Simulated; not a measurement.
Single-point calculation of MoTe₂

MoTe₂ (12 atoms in the cell), computed with DFT r2SCAN, scalar-relativistic, plane waves, PAW, no spin polarisation.

The structure derives from a Materials Project entry. It belongs to a series of runs on one base structure; here: structure listed in a database for this formula (P-3m1, No. 164). Figures and captions count atoms from 1; the log counts them from 0 in places.

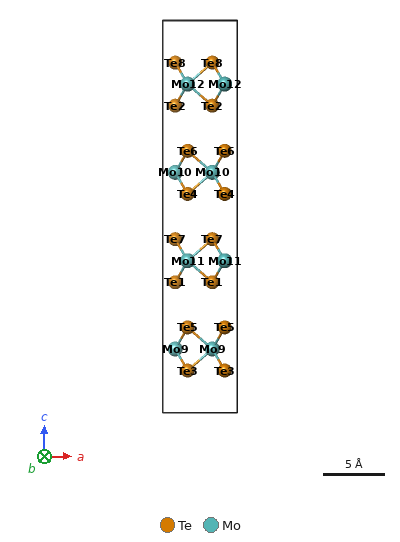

Fig. 1: The input geometry (ball-and-stick view of the 2 × 1 repeat of the cell, with the vacuum cut short, along the b axis; atoms are numbered from 1 in the order of the input).

### Key numbers

```csv
quantity,value
outcome,converged
space group (tolerance 0.01 Å),P-3m1 (164)
electrons treated,184
free energy,−75832.5436 eV
Fermi energy,7.597 eV
gap on the k-point mesh,1.08 eV
pressure,0.00 GPa
largest force (length of the vector),0.021 eV/Å
hardware,"1 thread of Intel Xeon (Granite Rapids), 192 GiB of memory available, shared host"
wall time,24 s
peak memory,1.7 GiB
```

### Input
```yaml
crystal:
  lattice:
    - [3.5613831954, 0.0, 0.0]
    - [-1.7806915977, 3.0842483198, 0.0]
    - [0.0, 0.0, 38.99026814]
  atoms:
    - { symbol: Te, position: [0.33333333, 0.66666667, 0.85991908] }
    - { symbol: Te, position: [0.33333333, 0.66666667, 0.23636933] }
    - { symbol: Te, position: [0.66666667, 0.33333333, 0.67177683] }
    - { symbol: Te, position: [0.66666667, 0.33333333, 0.04818191] }
    - { symbol: Te, position: [0.66666667, 0.33333333, 0.76363067] }
    - { symbol: Te, position: [0.66666667, 0.33333333, 0.14008092] }
    - { symbol: Te, position: [0.33333333, 0.66666667, 0.95181809] }
    - { symbol: Te, position: [0.33333333, 0.66666667, 0.32822317] }
    - { symbol: Mo, position: [0.33333333, 0.66666667, 0.717662] }
    - { symbol: Mo, position: [0.33333333, 0.66666667, 0.09414116] }
    - { symbol: Mo, position: [0.66666667, 0.33333333, 0.90585884] }
    - { symbol: Mo, position: [0.66666667, 0.33333333, 0.282338] }
basis:
  ecutwfc: 500
kpoints:
  mp_grid: { grid: [6, 6, 1] }
hamiltonian:
  xc: r2scan
scf:
  occupations: { method: gaussian, width: 0.1 }
  lower_state_search: "off"
output:
  forces: true
  stress: true
  eigenvalues: true
```

Launched with:
```bash
dft run input.yaml --threads 1 --pin off --max-ram 3072MiB --backend cpu --events-out ev --progress --plain --runs-dir out
```

### The program's output
```
Engine: dft, x86_64-unknown-linux-gnu
Pseudopotentials: kind: paw
Pseudopotential: Te, paw, valence charge 16, recommended cutoff 500 eV (meta_gga), Te.paw
Pseudopotential: Mo, paw, valence charge 14, recommended cutoff 500 eV (meta_gga), Mo.paw
Functional definition: r2SCAN
  parameter k0 = 0.174
  parameter k1 = 0.065
  parameter a1 = 4.9479
  exchange = r2scan_x(k0 = k0, k1 = k1, a1 = a1)
  correlation = r2scan_c
Crystal: 12 atoms, lattice volume = 428.277 Å³
Basis set: ecut = 500 eV, 10979 PW (Γ), exchange–correlation on 108×108×1152 points (64 copies of the dense FFT grid, shifted against one another)
Bands: 111, of which v1, the nominal top of the filled ones, is band 92 counted from 1 (91 counted from 0)
Symmetry: 12 space group operations
Space group: P-3m1 (ITA 164), of the structure as read, at distance tolerance 7.5e-5 Å
k-points: 7 of 36
Non-local potential: Te, projectors of the file, l = 0: 2, l = 1: 2, l = 2: 2, l = 3: 2
Non-local potential: Mo, projectors of the file, l = 0: 3, l = 1: 2, l = 2: 2, l = 3: 1
PAW form: soft (Blöchl's): semilocal exchange-correlation on the pseudo side does not see the compensation charge
PAW frozen core: Te, regenerated for the run's functional (the file was generated under x = pbe(κ = 0.804, μ = 0.2195149727645171), c = pbe(β = 0.06672455060314922))
PAW frozen core: Mo, regenerated for the run's functional (the file was generated under x = pbe(κ = 0.804, μ = 0.2195149727645171), c = pbe(β = 0.06672455060314922))
PAW one-centre angular grid: Te, 590 points (default); XC on 160 Gauss nodes
PAW one-centre angular grid: Mo, 590 points (default); XC on 160 Gauss nodes
Initial density: superposition of atomic densities (neutral atoms: chi_scale 0, normalization atom), corrected by the library's trained network
Initial wavefunctions: pseudopotential atomic-orbital guess
Functional: x = r2scan, c = r2scan; τ floored in thin density (d = 2e-4 eV/Å³)
SCF iter   1: F=-75832.228243 eV  HF=-75832.428839 eV  |F-HF|=2.01e-1  |Δ(HF+E_count)|=         —  Δρ=6.79e-3  dr2=4.01e-1  dr2_τ=7.69e-2  ethr=1.77e-3  ⟨swp⟩=7.7  Hψ=3111  notcnv=0
preconditioner: auto → Resta (q_TF=auto, 2.370 Å⁻¹)  ε∞=5.1  [insulator: Δε(μ)=1.004 eV  Ē_g=7.552 eV  σ=0.100 eV  W_gap=1.00  n_scr=118 (ndim 8)  ℏωp=15.2 eV  f_vac=0.274  D(μ)=0.00/eV (n_scr^D=0)  ε∞_Penn≈5.1  vacuum switching on, ρ_ref=4.1e-3 e/Å³]
SCF iter   2: F=-75832.443361 eV  HF=-75832.536491 eV  |F-HF|=9.31e-2  |Δ(HF+E_count)|=   1.08e-1  Δρ=4.20e-3  dr2=1.31e-1  dr2_τ=2.41e-2  ethr=2.18e-4  ⟨swp⟩=2.0  Hψ=1220  notcnv=0  defer=78
SCF iter   3: F=-75832.540278 eV  HF=-75832.531358 eV  |F-HF|=8.92e-3  |Δ(HF+E_count)|=   5.13e-3  Δρ=2.33e-3  dr2=9.46e-3  dr2_τ=7.11e-4  ethr=7.12e-5  ⟨swp⟩=2.0  Hψ=897  notcnv=0  defer=43
automatic band count: iteration 3 solves 106 bands in place of 111: the levels show a gap, and the empty bands left out lie too high to hold charge; the band table lists the bands solved (type scf.n_extra_bands for more)
SCF iter   4: F=-75832.537639 eV  HF=-75832.543582 eV  |F-HF|=5.94e-3  |Δ(HF+E_count)|=   1.22e-2  Δρ=6.35e-4  dr2=6.82e-3  dr2_τ=2.47e-4  ethr=5.14e-6  ⟨swp⟩=3.0  Hψ=1160  notcnv=0  defer=43
SCF iter   5: F=-75832.543139 eV  HF=-75832.543278 eV  |F-HF|=1.38e-4  |Δ(HF+E_count)|=   3.05e-4  Δρ=1.94e-4  dr2=2.77e-4  dr2_τ=1.05e-5  ethr=3.71e-6  ⟨swp⟩=2.0  Hψ=892  notcnv=0  defer=43
SCF iter   6: F=-75832.543324 eV  HF=-75832.543317 eV  |F-HF|=7.11e-6  |Δ(HF+E_count)|=   3.91e-5  Δρ=5.51e-5  dr2=1.94e-5  dr2_τ=1.21e-6  ethr=1.51e-7  ⟨swp⟩=2.3  Hψ=998  notcnv=0  defer=43
SCF iter   7: F=-75832.543586 eV  HF=-75832.543585 eV  |F-HF|=3.04e-7  |Δ(HF+E_count)|=   2.69e-4  Δρ=1.49e-5  dr2=2.15e-6  dr2_τ=3.41e-8  ethr=1.05e-8  ⟨swp⟩=2.0  Hψ=996  notcnv=0  defer=43
SCF iter   8: F=-75832.543586 eV  HF=-75832.543587 eV  |F-HF|=1.38e-6  |Δ(HF+E_count)|=   1.52e-6  Δρ=7.13e-6  dr2=1.80e-6  dr2_τ=1.19e-8  ethr=1.17e-9  ⟨swp⟩=2.4  Hψ=960  notcnv=0  defer=43
SCF iter   9: F=-75832.543587 eV  HF=-75832.543587 eV  |F-HF|=5.38e-8  |Δ(HF+E_count)|=   7.56e-8  Δρ=2.83e-6  dr2=5.61e-8  dr2_τ=2.07e-9  ethr=5.43e-11  ⟨swp⟩=10.1  Hψ=3241  notcnv=0
SCF 1 converged in 9 iterations: F = -75832.543587 eV  dr2 = 5.61e-8
  greatest PAW one-centre occupation: 0.997 electrons in one spin orbital (limit 2), on the Te atom at site 5 (counted from 0), in its partial waves of l = 2
```

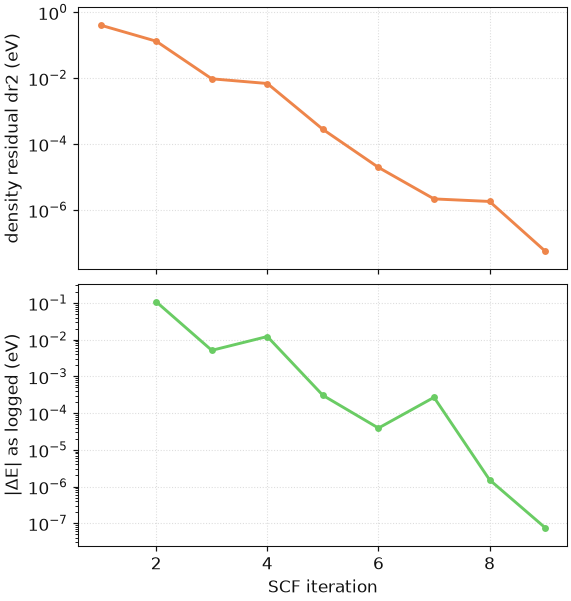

Fig. 2: Convergence of the self-consistent field: density residual dr2 and size of the energy change against the SCF iteration. The residual falls at every step.

```
SCF converged after 9 iterations
Free energy (F): -75832.543587 eV
Harris-Foulkes:  -75832.543587 eV  (|F-HF|=5.38e-8)
Internal energy: -75832.543587 eV  (E = F + TS)
E sigma→0 (E₀):  -75832.543587 eV
Fermi energy:    7.596802 eV
--- Per-component energies (eV) ---
  E_band       = -3388.592744
  E_kinetic    = 3207.418936
  E_local      = -137469.597528  (includes V_loc(G=0)·N_el)
  E_nonlocal   = -1907.337726
  E_hartree    = 69146.045059
  E_xc         = -1635.497753
  E_vxc        = -1917.821677  (∫ρ·V_xc dr)
  E_paw        = -50364.689479  (= ΣΔE_a)
  E_vpaw       = -3715.583896  (= ΣTr[D̂ρ^β])
  E_aug_tail   = -0.000321  (compensation charges beyond the density's cutoff)
  E_vtau       = 122.290002  (kinetic-family band-sum trace: ∫τ·v_τ [+ j·A + Jᵃ·Aᵃ] dr)
  E_ewald      = 43189.721196
  E_core_change = 1.394029  (= ΣΔE_core)
  E_smearing   = -0.000000  (= −TS)
  E_closure    = -0.000000  (closes the sum)
  Σ components = -75832.543587   (vs F -75832.543587, Δ=0.00e0)
--- Forces (eV/Å), atoms counted from 1 ---
  atom   1  Te    -0.00000000     0.00000000     0.01305677
  atom   2  Te     0.00000000     0.00000000     0.01915649
  atom   3  Te     0.00000000    -0.00000000     0.00394184
  atom   4  Te    -0.00000000    -0.00000000     0.02126562
  atom   5  Te    -0.00000000    -0.00000000    -0.01915649
  atom   6  Te     0.00000000    -0.00000000    -0.01305677
  atom   7  Te    -0.00000000     0.00000000    -0.02126562
  atom   8  Te     0.00000000     0.00000000    -0.00394184
  atom   9  Mo     0.00000000     0.00000000     0.01018843
  atom  10  Mo     0.00000000     0.00000000    -0.00815644
  atom  11  Mo     0.00000000    -0.00000000     0.00815644
  atom  12  Mo     0.00000000    -0.00000000    -0.01018843
  max |Σ_I F_I| component: 1.04e-17 eV/Å
--- Stress (GPa, compression-positive) ---
        0.024517      -0.000000       0.000000
        0.000000       0.024517       0.000000
        0.000000      -0.000000      -0.035841
  P = ⅓ Tr σ = 0.0044 GPa (0.044 kbar)
--- Band table (eV; the first three rows and the last of 7) ---
  k-point 0: bands = ["-55.6452", "-55.6452", "-55.6426", "-55.6426", "-30.4070", "-30.4070", "-30.4069", "-30.4069", "-30.4024", "-30.4024", "-30.4024", "-30.4024", "-30.3886", "-30.3886", "-30.3885", "-30.3885", "-30.3839", "-30.3839", "-30.3839", "-30.3839", "-30.3328", "-30.3328", "-30.3326", "-30.3326", "-30.3271", "-30.3271", "-30.3271", "-30.3271", "-30.3190", "-30.3190", "-30.3188", "-30.3188", "-30.3123", "-30.3123", "-30.3123", "-30.3123", "-30.3042", "-30.3038", "-30.2980", "-30.2980", "-30.2935", "-30.2931", "-30.2855", "-30.2855", "-29.0498", "-29.0498", "-29.0472", "-29.0472", "-28.9256", "-28.9256", "-28.9256", "-28.9256", "-28.9230", "-28.9230", "-28.9230", "-28.9230", "-6.1553", "-6.1153", "-6.0641", "-6.0223", "-5.1512", "-5.0768", "-4.9933", "-4.9325", "1.4632", "1.6602", "1.9275", "2.1646", "4.5358", "4.9528", "5.1969", "5.1969", "5.1992", "5.1992", "5.2018", "5.2018", "5.2036", "5.2036", "5.4844", "6.0036", "6.0036", "6.0088", "6.0088", "6.0146", "6.0146", "6.0184", "6.0184", "6.0205", "6.4014", "6.7521", "6.9487", "7.0464", "10.1339", "10.1339", "10.1519", "10.1519", "10.1751", "10.1751", "10.1913", "10.1913", "10.4217", "10.4217", "10.4617", "10.4617", "10.5013", "10.5013"]
  k-point 1: bands = ["-55.6430", "-55.6430", "-55.6405", "-55.6405", "-30.4028", "-30.4028", "-30.4012", "-30.4011", "-30.3983", "-30.3983", "-30.3965", "-30.3965", "-30.3952", "-30.3952", "-30.3905", "-30.3905", "-30.3835", "-30.3835", "-30.3788", "-30.3788", "-30.3353", "-30.3351", "-30.3340", "-30.3338", "-30.3296", "-30.3296", "-30.3286", "-30.3286", "-30.3272", "-30.3270", "-30.3203", "-30.3203", "-30.3195", "-30.3193", "-30.3129", "-30.3129", "-30.3021", "-30.3018", "-30.2959", "-30.2959", "-30.2905", "-30.2902", "-30.2827", "-30.2827", "-29.0288", "-29.0288", "-29.0261", "-29.0261", "-28.9607", "-28.9607", "-28.9582", "-28.9582", "-28.9313", "-28.9313", "-28.9288", "-28.9288", "-5.7702", "-5.7313", "-5.6812", "-5.6403", "-4.8803", "-4.8111", "-4.7344", "-4.6790", "1.8667", "2.0540", "2.3120", "2.5455", "4.1841", "4.3774", "4.3953", "4.4153", "4.4232", "4.4882", "4.7156", "4.8561", "5.4935", "5.4982", "5.5047", "5.5104", "5.5415", "5.5513", "5.5605", "5.5664", "5.8890", "5.9710", "6.1248", "6.3564", "6.3959", "6.6753", "6.7014", "6.7116", "9.0821", "9.1410", "9.2155", "9.2881", "9.3381", "9.4056", "9.4675", "9.5180", "9.6985", "9.7429", "9.7989", "9.8427", "10.3857", "10.4385"]
  k-point 2: bands = ["-55.6386", "-55.6386", "-55.6361", "-55.6361", "-30.4119", "-30.4118", "-30.4072", "-30.4072", "-30.3937", "-30.3937", "-30.3899", "-30.3899", "-30.3890", "-30.3890", "-30.3851", "-30.3851", "-30.3733", "-30.3733", "-30.3686", "-30.3686", "-30.3399", "-30.3396", "-30.3391", "-30.3389", "-30.3361", "-30.3360", "-30.3342", "-30.3342", "-30.3342", "-30.3342", "-30.3288", "-30.3288", "-30.3204", "-30.3201", "-30.3138", "-30.3138", "-30.2987", "-30.2986", "-30.2925", "-30.2925", "-30.2846", "-30.2844", "-30.2769", "-30.2769", "-29.0305", "-29.0305", "-29.0281", "-29.0281", "-28.9879", "-28.9879", "-28.9850", "-28.9850", "-28.9429", "-28.9428", "-28.9403", "-28.9403", "-4.7940", "-4.7614", "-4.7194", "-4.6851", "-4.2039", "-4.1531", "-4.0989", "-4.0612", "2.2612", "2.3298", "2.4086", "2.4620", "3.0257", "3.0346", "3.0564", "3.2203", "3.2522", "3.3820", "3.4970", "3.5763", "4.8192", "4.8313", "4.8457", "4.8564", "5.2811", "5.4012", "5.5587", "5.6989", "5.9973", "6.0482", "6.0874", "6.1077", "6.1453", "6.1657", "6.1891", "6.2060", "8.4728", "8.5749", "8.7126", "8.7650", "8.7971", "8.8359", "8.8434", "8.8652", "9.6236", "9.8281", "10.1090", "10.3701", "10.6391", "10.7239"]
  k-point 6: bands = ["-55.6354", "-55.6354", "-55.6328", "-55.6328", "-30.4179", "-30.4179", "-30.4131", "-30.4131", "-30.3893", "-30.3891", "-30.3842", "-30.3842", "-30.3770", "-30.3770", "-30.3762", "-30.3762", "-30.3723", "-30.3723", "-30.3715", "-30.3715", "-30.3558", "-30.3556", "-30.3503", "-30.3503", "-30.3389", "-30.3389", "-30.3334", "-30.3334", "-30.3247", "-30.3247", "-30.3247", "-30.3243", "-30.3182", "-30.3182", "-30.3182", "-30.3182", "-30.2989", "-30.2989", "-30.2926", "-30.2926", "-30.2808", "-30.2808", "-30.2734", "-30.2734", "-29.0448", "-29.0448", "-29.0424", "-29.0424", "-28.9895", "-28.9895", "-28.9869", "-28.9869", "-28.9578", "-28.9578", "-28.9548", "-28.9548", "-3.7544", "-3.7544", "-3.7491", "-3.7491", "-3.4803", "-3.4803", "-3.4734", "-3.4734", "2.2804", "2.3119", "2.3517", "2.3835", "2.4338", "2.4338", "2.4495", "2.4495", "3.0099", "3.0598", "3.1141", "3.1526", "3.6879", "3.6879", "3.8161", "3.8161", "3.9780", "3.9780", "4.1108", "4.1108", "5.1603", "5.1603", "5.1920", "5.1920", "6.9584", "6.9912", "7.0321", "7.0639", "8.1404", "8.1404", "8.1427", "8.1427", "8.7833", "8.9520", "9.1616", "9.3297", "9.6144", "9.6144", "9.6450", "9.6450", "11.1195", "11.1195"]
```
